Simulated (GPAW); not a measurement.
# Li2S (P6_3/mmc): the Li K absorption edge

Aim: the near-edge shape at the Li K edge of Li2S (P6_3/mmc), and what the core hole does to it.

Main program and level: GPAW 26.7.0; X-ray absorption from dipole matrix elements to empty bands, plane-wave PAW LDA.

### 1. Starting point

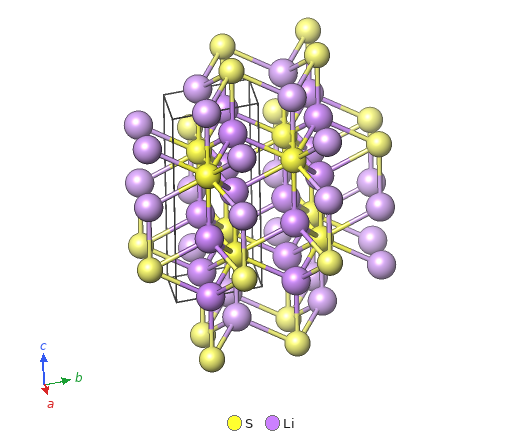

The cell as given, slightly off an axis (sulfur yellow, lithium purple). 2×2×1 cells are drawn. Some periodic images of atoms are drawn too.

Structure file:

```
S Li
1.0
     3.92931    0.00000    0.00000
    -1.96466    3.40288    0.00000
     0.00000    0.00000    7.10714
S Li
2 4
Direct
  0.66667 0.33333 0.75000
  0.33333 0.66667 0.25000
  0.33333 0.66667 0.59213
  0.33333 0.66667 0.90787
  0.66667 0.33333 0.40787
  0.66667 0.33333 0.09212
```

### 2. Ground state of the crystal

A plain self-consistent run shows whether there is a gap, which decides the set-up of the core-hole run.

File scf.py:

```python
import numpy as np
from ase import Atoms
from ase.parallel import parprint, paropen
from gpaw import GPAW, PW, FermiDirac, Mixer, MixerDif, setup_paths
from gpaw.test import gen
setup_paths.insert(0, '.')
gen('Li', name='nch1s', xcname='LDA', corehole=(1, 0, 0), write_xml=True)
from gpaw.mpi import world
world.barrier()

atoms = Atoms('S2Li4',
    cell=[[3.929312, 0, 0],
     [-1.964656, 3.40288401, 0],
     [0, 0, 7.107135]],
    scaled_positions=[[0.66666667, 0.33333333, 0.75],
     [0.33333333, 0.66666667, 0.25],
     [0.33333333, 0.66666667, 0.592125],
     [0.33333333, 0.66666667, 0.907875],
     [0.66666667, 0.33333333, 0.407875],
     [0.66666667, 0.33333333, 0.092125]],
    pbc=True)
atoms.calc = calc = GPAW(legacy_gpaw=True, mode=PW(500, force_complex_dtype=True), xc='LDA', setups={2: 'nch1s'},
    kpts={'size': (7, 7, 4), 'gamma': True}, occupations=FermiDirac(0.05),
    charge=0, mixer=Mixer(0.1, 5, 50), maxiter=150,
    convergence={'density': 0.0001, 'eigenstates': 1e-6}, txt='scf.txt')
energy = atoms.get_potential_energy() + calc.get_reference_energy()
ef = calc.get_fermi_level()
out = dict(energy=energy, fermi=ef, forces=atoms.get_forces().tolist())
parprint(f'all-electron energy {energy:.4f} eV, Fermi level {ef:.4f} eV')
ev = np.array([[calc.get_eigenvalues(k, s) for k in range(len(calc.get_ibz_k_points()))] for s in range(calc.get_number_of_spins())])
out['homo'], out['lumo'], out['counts'] = ev[ev < ef].max(), ev[ev > ef].min(), sorted(set((ev < ef).sum((0, 2)).tolist()))
out['filled'] = (ev[:, 0] < ef).sum(1).tolist()
import json
with paropen('out.json', 'w') as f:
    json.dump(out, f)
```

The run is started by

```console
> OMP_NUM_THREADS=1 mpirun -n 4 gpaw python scf.py
```

Numbers of over 12 decimals in the logs are rounded to 6 here.

Output:

```text
Input parameters:
  convergence: {density: 0.0001,
                eigenstates: 1e-06}
  kpts: {gamma: True,
         size: (7, 7, 4)}
  maxiter: 150
  mixer: {backend: pulay,
          beta: 0.1,
          method: separate,
          nmaxold: 5,
          weight: 50}
  mode: {ecut: 500.0,
         force_complex_dtype: True,
         name: pw}
  occupations: {fixmagmom: False,
                name: fermi-dirac,
                width: 0.05}
  setups: {2: nch1s}

Initialize ...

[... PAW data sets ...]

Reference energy: -22447.603078  # eV

Spin-paired calculation

[... convergence settings ...]
Symmetries present (total): 4
  [... symmetry matrices ...]

196 k-points: 7 x 7 x 4 Monkhorst-Pack grid + [0.000000,0.000000,1/8]
39 k-points in the irreducible part of the Brillouin zone
       k-points in crystal coordinates                weights
   0:     0.00000000    0.00000000    0.00000000          1/196
   1:     0.00000000    0.00000000    0.25000000          2/196
   2:     0.00000000    0.00000000    0.50000000          1/196
   3:     0.14285714    0.00000000   -0.25000000          6/196
   4:     0.14285714    0.00000000    0.00000000          6/196
   5:     0.14285714    0.00000000    0.25000000          6/196
   6:     0.14285714    0.00000000    0.50000000          6/196
   7:     0.14285714    0.14285714    0.00000000          6/196
   8:     0.14285714    0.14285714    0.25000000          8/196
   9:     0.14285714    0.14285714    0.50000000          6/196
          ...
  38:     0.42857143    0.42857143    0.50000000          6/196

Wave functions: Plane wave expansion
  Cutoff energy: 500.000 eV
  Number of coefficients (min, max): 2383, 2438
  Pulay-stress correction: 0.000000 eV/Ang^3 (de/decut=0.000000)
  Using FFTW library
  Wavefunction extrapolation:
    Improved wavefunction reuse through dual PAW basis

Occupation numbers: Fermi-Dirac:
  width: 0.0500  # eV

Eigensolver
   Davidson(niter=2)

Densities:
  Coarse grid: 21*21*40 grid
  Fine grid: 42*42*80 grid
  Total Charge: 0.000000

Density mixing:
  Method: separate
  Backend: pulay
  Linear mixing parameter: 0.1
  old densities: 5
  Width of damping distribution: 1.1
  Damping of long wavelength oscillations: 50

[... Hamiltonian set-up ...]
Number of atoms: 6
Number of atomic orbitals: 24
Number of bands in calculation: 14
Number of valence electrons: 16
Bands to converge: occupied

... initialized

Initializing position-dependent things.

Density initialized from atomic densities
Creating initial wave functions:
  14 bands from LCAO basis set

        Li

        Li  S

        S   Li

            Li

Atomic positions and initial magnetic moments

Positions:
   0 S      1.964656    1.134295    5.330351    ( 0.0000,  0.0000,  0.0000)
   1 S     -0.000000    2.268589    1.776784    ( 0.0000,  0.0000,  0.0000)
   2 Li    -0.000000    2.268589    4.208312    ( 0.0000,  0.0000,  0.0000)
   3 Li    -0.000000    2.268589    6.452390    ( 0.0000,  0.0000,  0.0000)
   4 Li     1.964656    1.134295    2.898823    ( 0.0000,  0.0000,  0.0000)
   5 Li     1.964656    1.134295    0.654745    ( 0.0000,  0.0000,  0.0000)

Unit cell:
           periodic     x           y           z      points  spacing
  1. axis:    yes    3.929312    0.000000    0.000000    21     0.1620
  2. axis:    yes   -1.964656    3.402884    0.000000    21     0.1620
  3. axis:    yes    0.000000    0.000000    7.107135    40     0.1777

  Lengths:   3.929312   3.929312   7.107135
  Angles:   90.000000  90.000000 120.000000

Effective grid spacing dv^(1/3) = 0.1753

iter:   1   -24.955647
iter:   2   -24.900486   -1.88  -0.94
iter:   3   -24.772225   -2.12  -0.99
iter:   4   -24.767039   -3.07  -1.33
iter:   5   -24.762540   -2.90  -1.59
iter:   6   -24.761566c  -3.97  -2.29
iter:   7   -24.761440c  -4.97  -2.42
iter:   8   -24.761401c  -4.53  -2.76
iter:   9   -24.761311c  -5.29  -2.95
iter:  10   -24.761310c  -6.95c -3.59
iter:  11   -24.761309c  -6.51c -3.78
iter:  12   -24.761304c  -6.83c -3.63
iter:  13   -24.761303c  -8.10c -4.25c

Converged after 13 iterations.

Dipole moment: (0.001161, -0.000717, -0.000117) |e|*Ang

Energy contributions relative to reference atoms: (reference = -22447.603078)

Kinetic:        +24.329094
Potential:      -23.514816
External:        +0.000000
XC:             -25.644389
Entropy (-ST):   -0.000000
Local:           +0.068808
SIC:             +0.000000
--------------------------
Free energy:    -24.761303
Extrapolated:   -24.761303

Showing only first 2 kpts
 Kpt  Band  Eigenvalues  Occupancy
  0     6      1.45918    2.00000
  0     7      1.46898    2.00000
  0     8      4.80666    0.00000
  0     9      6.32693    0.00000

  1     6      1.38186    2.00000
  1     7      1.39146    2.00000
  1     8      5.42062    0.00000
  1     9      6.57253    0.00000

Fermi level: 3.46163

Gap: 3.088 eV
Transition (v -> c):
  (s=0, k=0, n=7, [0.00, 0.00, 0.00]) -> (s=0, k=33, n=8, [0.43, 0.29, 0.00])
Direct/indirect transitions are different
Direct gap: 3.338 eV
Transition at: (s=0, k=0, n=7, [0.00, 0.00, 0.00])

Forces in eV/Ang:
  0 S     0.00000   -0.16272   -0.02504
  1 S     0.00000    0.16291    0.02481
  2 Li    0.00000   -0.05749   -0.00240
  3 Li    0.00000   -0.05707   -0.00003
  4 Li    0.00000    0.05588    0.00497
  5 Li    0.00000    0.05715   -0.00240
Scalar-relativistic atomic LDA calculation for Li (Lithium, Z=3)
Core hole in 1s state (1s occupation: 2.0)
300 radial gridpoints.
|------------------------------------------------|
|------------------------------------------------|
[... the atom generator's iteration count ...]

Energy contributions:
-------------------------
Kinetic:       +7.239206
XC:            -1.652020
Potential:    -12.922674
-------------------------
Total:         -7.335488

state      eigenvalue         ekin         rmax
-----------------------------------------------
1s^2.0 :    -1.878344     3.502985        0.365
2s^1.0 :    -0.105610     0.233235        3.124
2p^0.0 :    -0.041382     0.137004        3.898
-----------------------------------------------
(units: Bohr and Hartree)

Generating PAW setup
Kinetic energy of the core from tauc = 7.006868
Cutoffs:
rc(s)=2.000
rc(p)=2.000
rc(d)=2.000
rc(vbar)=1.800
rc(comp)=2.000
rc(nct)=2.000

Kinetic energy of the core states: 7.005971
Charge: 0.0
Core electrons: 2.0
Valence electrons: 1.0
Pseudo-core charge: 0.168869
Shape function alpha=2.500
Pseudo-electron charge 1.164086
state    eigenvalue         norm
--------------------------------
2s(1) :    -0.105610     0.995217
*s    :     0.894390
2p(0) :    -0.041382     0.995581
*p    :     0.958618
*d    :     0.000000
--------------------------------

Diagonalizing with gridspacing h=0.050

state   all-electron     PAW
-------------------------------
2s:      -0.105610    -0.105589
2p:      -0.041382    -0.041286
*d:                    0.026692
*f:                    0.061621
-------------------------------
all-electron energy -22472.3644 eV, Fermi level 3.4616 eV
```

It took 13 s on 4 MPI ranks of Intel Xeon Platinum 8488C (Sapphire Rapids), shared host; peak memory 0.2 GiB.

The mesh shows a gap of 3.09 eV, so the hole is first treated in a charged cell, without the excited electron.

### 3. Spectrum without a core hole, Li atom 3

This cheap baseline ignores the attraction of the hole: it shows the absorber's empty states as they are in the ground state. The data set with a hole of occupation 0 only carries the core orbital.

The absorber has 1 Li at 2.24 Å, 1 S at 2.43 Å, 3 S at 2.53 Å and 3 Li at 2.62 Å (8-fold, site symmetry 3m).

File xas.py:

```python
import numpy as np
from ase import Atoms
from ase.parallel import parprint, paropen
from gpaw import GPAW, PW, FermiDirac, Mixer, MixerDif, setup_paths
from gpaw.test import gen
setup_paths.insert(0, '.')
gen('Li', name='nch1s', xcname='LDA', corehole=(1, 0, 0), write_xml=True)
from gpaw.mpi import world
world.barrier()

atoms = Atoms('S2Li4',
    cell=[[3.929312, 0, 0],
     [-1.964656, 3.40288401, 0],
     [0, 0, 7.107135]],
    scaled_positions=[[0.66666667, 0.33333333, 0.75],
     [0.33333333, 0.66666667, 0.25],
     [0.33333333, 0.66666667, 0.592125],
     [0.33333333, 0.66666667, 0.907875],
     [0.66666667, 0.33333333, 0.407875],
     [0.66666667, 0.33333333, 0.092125]],
    pbc=True)
atoms.calc = calc = GPAW(legacy_gpaw=True, mode=PW(500, force_complex_dtype=True), xc='LDA', setups={2: 'nch1s'},
    kpts={'size': (7, 7, 4), 'gamma': True}, occupations=FermiDirac(0.02),
    charge=0, mixer=Mixer(0.1, 5, 50), maxiter=150,
    convergence={'density': 0.0001, 'eigenstates': 1e-6}, txt='scf.txt')
energy = atoms.get_potential_energy() + calc.get_reference_energy()
ef = calc.get_fermi_level()
out = dict(energy=energy, fermi=ef, forces=atoms.get_forces().tolist())
parprint(f'all-electron energy {energy:.4f} eV, Fermi level {ef:.4f} eV')
ev = np.array([[calc.get_eigenvalues(k, s) for k in range(len(calc.get_ibz_k_points()))] for s in range(calc.get_number_of_spins())])
out['homo'], out['lumo'], out['counts'] = ev[ev < ef].max(), ev[ev > ef].min(), sorted(set((ev < ef).sum((0, 2)).tolist()))
out['filled'] = (ev[:, 0] < ef).sum(1).tolist()

from ase.units import Ha
from gpaw.xas import dipole_matrix_elements
nb = int(calc.get_number_of_electrons() / 2) + 60
top, nb = nb, nb + 8 + nb // 12
nscf = calc.fixed_density(kpts={'size': (5, 5, 3), 'gamma': True}, nbands=nb,
    convergence={'bands': top, 'eigenstates': 5e-3}, maxiter=60, txt='nscf.txt')
cell = atoms.cell.array
ops = [cell.T @ U.T @ np.linalg.inv(cell.T) for U in nscf.wfs.kd.symmetry.op_scc]
filled = [8]  # bands filled in the ground state, by spin
E = np.arange(-25, 34, 0.1)
fwhm = np.interp(E, [4, 25], [0.9, 3.5])
Y, X, zero, highest = 0, 0, 1e9, 1e9
for spin in range(nscf.get_number_of_spins()):
    wfs = nscf.wfs
    mine = wfs.bd.get_slice()  # this rank's bands
    A = dipole_matrix_elements(wfs.setups[2])
    eps = np.zeros((wfs.kd.nibzkpts, nb))
    d = np.zeros((3, A.shape[1], wfs.kd.nibzkpts, nb), complex)
    for kpt in wfs.kpt_u:
        if kpt.s == spin and 2 in kpt.P_ani:
            eps[kpt.k, mine] = kpt.eps_n * Ha
            d[:, :, kpt.k, mine] = (kpt.weight * wfs.nspins / 2) ** 0.5 * np.inner(A, kpt.P_ani[2])
    world.sum(eps)
    world.sum(d)
    T = np.einsum('amkn,bmkn->abkn', d, d.conj()).real
    T = sum(np.einsum('ai,ijkn,bj->abkn', R, T, R) for R in ops) / len(ops)
    empty = np.ones_like(eps, bool) & (np.arange(nb) >= filled[spin])
    zero, highest = min(zero, eps[empty].min()), min(highest, eps[:, top - 1].min())
    lines = [(eps, T, empty)] if spin == 0 else lines + [(eps, T, empty)]
for eps, T, empty in lines:
    f = np.einsum('aakn->akn', T).reshape(3, -1)
    x = eps.ravel() - zero
    w = np.interp(x, E, fwhm) / 2.35482
    g = np.exp(-0.5 * ((E[:, None] - x) / w) ** 2) / (w * (2 * np.pi) ** 0.5)
    Y = Y + (f * empty.ravel()) @ g.T
    X = X + (f * ~empty.ravel()) @ g.T
out.update(E=E.round(2).tolist(), xas=Y.tolist(), xes=X.tolist(), zero=zero, valid=highest - zero, nk=len(eps), nb=nb)
for i in range(0, len(E), 10):
    parprint(f'{E[i]:7.2f}', *(f'{v:10.3e}' for v in Y[:, i]))
import json
with paropen('out.json', 'w') as f:
    json.dump(out, f)
```

The run is started by

```console
> OMP_NUM_THREADS=1 mpirun -n 4 gpaw python xas.py
```

Output:

```text
Input parameters:
  convergence: {density: 0.0001,
                eigenstates: 1e-06}
  kpts: {gamma: True,
         size: (7, 7, 4)}
  maxiter: 150
  mixer: {backend: pulay,
          beta: 0.1,
          method: separate,
          nmaxold: 5,
          weight: 50}
  mode: {ecut: 500.0,
         force_complex_dtype: True,
         name: pw}
  occupations: {fixmagmom: False,
                name: fermi-dirac,
[...]
*p    :     0.958618
*d    :     0.000000
--------------------------------

Diagonalizing with gridspacing h=0.050

state   all-electron     PAW
-------------------------------
2s:      -0.105610    -0.105589
2p:      -0.041382    -0.041286
*d:                    0.026692
*f:                    0.061621
-------------------------------
all-electron energy -22472.3644 eV, Fermi level 4.0361 eV
[...]
32.00  1.315e-03  1.165e-03  9.893e-04
  33.00  1.264e-03  1.162e-03  1.028e-03
[key lines of the parts left out:]
Converged after 13 iterations.
Dipole moment: (0.001161, -0.000717, -0.000117) |e|*Ang
Free energy:    -24.761303
Fermi level: 4.03609
```

Elapsed: 24 s, on 4 MPI ranks; peak memory 0.24 GiB.

The Li K spectrum, Li atom 3, no core hole (energy from the lowest empty level; intensity scaled to a mean of 1 over the first 20 eV; polarised curves are means over the symmetry-equivalent atoms):

```
E (eV)  isotropic  ε ⊥ c  ε ∥ c
  -2.0       0.00   0.00   0.00
  -0.5       0.03   0.04   0.01
   1.0       0.67   0.71   0.59
   2.5       0.92   0.75   1.25
   4.0       1.49   1.29   1.90
   5.5       0.70   0.85   0.40
   7.0       1.00   0.88   1.24
   8.5       0.98   1.09   0.76
  10.0       1.14   1.17   1.08
  11.5       1.17   1.25   1.01
  13.0       1.09   1.06   1.14
  14.5       1.05   1.04   1.07
  16.0       1.06   1.16   0.84
  17.5       0.99   1.09   0.78
  19.0       0.93   0.86   1.07
  20.5       0.87   0.69   1.24
  22.0       0.74   0.65   0.91
  23.5       0.63   0.62   0.65
  25.0       0.57   0.56   0.59
  26.5       0.47   0.47   0.47
  28.0       0.37   0.37   0.36
  29.5       0.30   0.31   0.28
  31.0       0.29   0.31   0.25
```

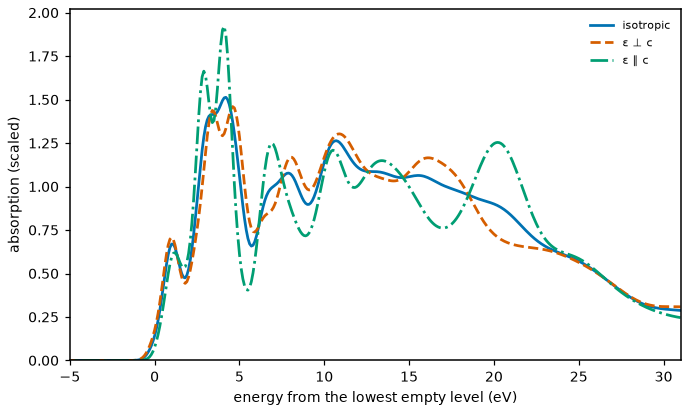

The Li K edge, Li atom 3, no core hole: main maxima at 4.2, 7.9 and 10.7 eV.

Main maxima below 24 eV (height): 1.0 eV (0.67), 4.2 eV (1.51), 7.9 eV (1.08) and 10.7 eV (1.26). A K edge sees empty p states on the absorber.

The same matrix elements for filled bands give the Li K emission of Li atom 3 (ground-state approximation; energy from the lowest empty level, largest value 1):

```csv
E (eV),emission
-24.0,0.00
-22.5,0.00
-21.0,0.00
-19.5,0.00
-18.0,0.00
-16.5,0.00
-15.0,0.01
-13.5,0.07
-12.0,0.00
-10.5,0.00
-9.0,0.00
-7.5,0.00
-6.0,0.42
-4.5,0.91
-3.0,0.04
-1.5,0.00
0.0,0.00
1.5,0.00
3.0,0.00
```

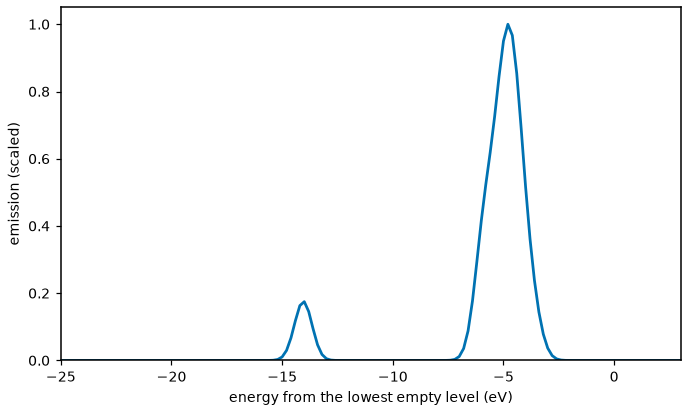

X-ray emission from the filled bands.

Emission maxima: -14.0 eV (0.17) and -4.8 eV (1.00).

### 4. Supercell without a hole, the energy reference

The photon energy needs a difference of total energies, so the cell and mesh of the coming hole run are first run without a hole.

scf.py: that of step 2 with these lines changed.

```diff
@@ -10,15 +10,27 @@
 
-atoms = Atoms('S2Li4',
-    cell=[[3.929312, 0, 0],
-     [-1.964656, 3.40288401, 0],
+atoms = Atoms('S6Li12',
+    cell=[[0, 6.80576801, 0],
+     [-5.89396799, 3.40288401, 0],
      [0, 0, 7.107135]],
-    scaled_positions=[[0.66666667, 0.33333333, 0.75],
-     [0.33333333, 0.66666667, 0.25],
-     [0.33333333, 0.66666667, 0.592125],
-     [0.33333333, 0.66666667, 0.907875],
-     [0.66666667, 0.33333333, 0.407875],
-     [0.66666667, 0.33333333, 0.092125]],
+    scaled_positions=[[0.33333333, 0.66666667, 0.75],
+     [0.66666667, 0, 0.75],
+     [0, 0.33333333, 0.75],
+     [0.33333333, 0, 0.25],
+     [0.66666667, 0.33333333, 0.25],
+     [0, 0.66666667, 0.25],
+     [0.33333333, 0, 0.592125],
+     [0.66666667, 0.33333333, 0.592125],
+     [0, 0.66666667, 0.592125],
+     [0.33333333, 0, 0.907875],
+     [0.66666667, 0.33333333, 0.907875],
+     [0, 0.66666667, 0.907875],
+     [0.33333333, 0.66666667, 0.407875],
+     [0.66666667, 0, 0.407875],
+     [0, 0.33333333, 0.407875],
+     [0.33333333, 0.66666667, 0.092125],
+     [0.66666667, 0, 0.092125],
+     [0, 0.33333333, 0.092125]],
     pbc=True)
-atoms.calc = calc = GPAW(legacy_gpaw=True, mode=PW(500, force_complex_dtype=True), xc='LDA', setups={2: 'nch1s'},
-    kpts={'size': (7, 7, 4), 'gamma': True}, occupations=FermiDirac(0.05),
+atoms.calc = calc = GPAW(legacy_gpaw=True, mode=PW(500, force_complex_dtype=True), xc='LDA', setups={6: 'nch1s'},
+    kpts={'size': (3, 3, 2), 'gamma': True}, occupations=FermiDirac(0.02),
     charge=0, mixer=Mixer(0.1, 5, 50), maxiter=150,
```

The run is started by

```console
> OMP_NUM_THREADS=1 mpirun -n 4 gpaw python scf.py
```

Output:

```text
Input parameters:
  convergence: {density: 0.0001,
                eigenstates: 1e-06}
  kpts: {gamma: True,
         size: (3, 3, 2)}
  maxiter: 150
  mixer: {backend: pulay,
          beta: 0.1,
          method: separate,
          nmaxold: 5,
          weight: 50}
  mode: {ecut: 500.0,
         force_complex_dtype: True,
         name: pw}
  occupations: {fixmagmom: False,
                name: fermi-dirac,
[...]
--------------------------------
2s(1) :    -0.105610     0.995217
*s    :     0.894390
2p(0) :    -0.041382     0.995581
*p    :     0.958618
*d    :     0.000000
--------------------------------

Diagonalizing with gridspacing h=0.050

state   all-electron     PAW
-------------------------------
2s:      -0.105610    -0.105589
2p:      -0.041382    -0.041286
*d:                    0.026692
*f:                    0.061621
-------------------------------
all-electron energy -67417.0209 eV, Fermi level 2.6459 eV
[key lines of the parts left out:]
Converged after 12 iterations.
Dipole moment: (-0.000000, 0.001247, -0.000121) |e|*Ang
Free energy:    -74.211636
Fermi level: 2.64591
```

Wall time 16 s (4 MPI ranks); peak memory 0.27 GiB; 61 s of CPU time.

Reference energy: -67417.021 eV with the cores included.

[end of part 1 of 3]

[Banner, clock and machine lines of the logs are left out without a mark of their own.]

[Logs are printed without paths, hosts, clocks, repeated set-up lines and the standing remarks that a program may print on its own settings, such as how far it seeks lower states.]

[Hosts, paths, dates, database ids (printed as entryN), source tags and the programs' standing remarks are cut or masked in the printed files.]

[Lists of maxima count a maximum above −3 eV only where it reaches 4 % of the highest in the window and stands out from its surroundings by 2 % of it (1.5 % where it reaches 55 %); shoulders and weaker maxima are passed over, and of the rest the first, up to two pre-edge ones and the few strongest are named.]
